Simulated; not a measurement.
# Al₂O₃: the ²⁷Al central transition at 9.4 and 18.8 T

Al₂O₃ (space group Pnnm, No. 58). The field gradients at the nuclei come from a PBEsol calculation by the program. ²⁷Al has spin 5/2. Drawn is its central transition under fast spinning, to second order in the quadrupolar coupling, with 2.2 ppm of broadening; dotted lines mark the isotropic shift.

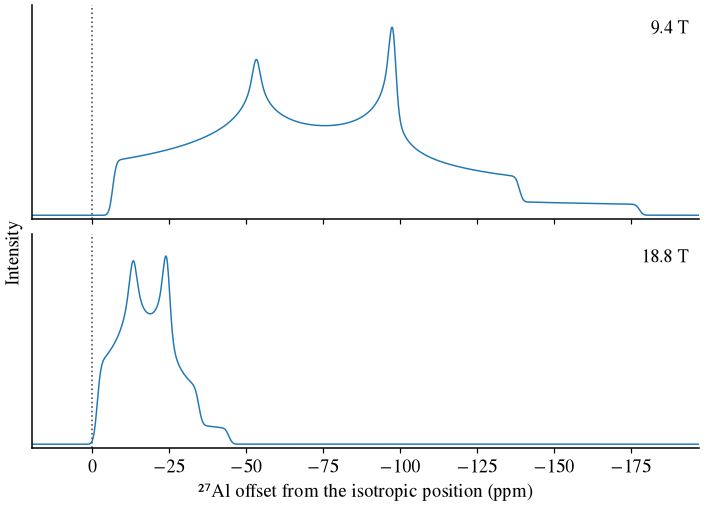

| site | neighbours | atoms in the computed cell | C_Q (MHz) | η |
| --- | --- | --- | --- | --- |
| Al | four O at 1.67 to 1.82 Å | 4 | 11.16 | 0.48 |

The steps and horns of the line aren't separate sites; they belong to crystallites turned differently against the field. The second-order effect pulls the line to the right of its isotropic position, the centre of gravity of Al by 73.7 ppm at 9.4 T and by 18.4 ppm at 18.8 T. In ppm it falls with the square of the field, so the line also narrows by the same factor, 4.0. Al₂O₃ normally takes another structure (R3̄c).

Run time: 1.8 s on 4 threads of Arm Neoverse V2, shared host (SCF and fields at the nuclei, PBEsol, Al2O3, 10 atoms, k-mesh 5×3×7, cutoff 420 eV).
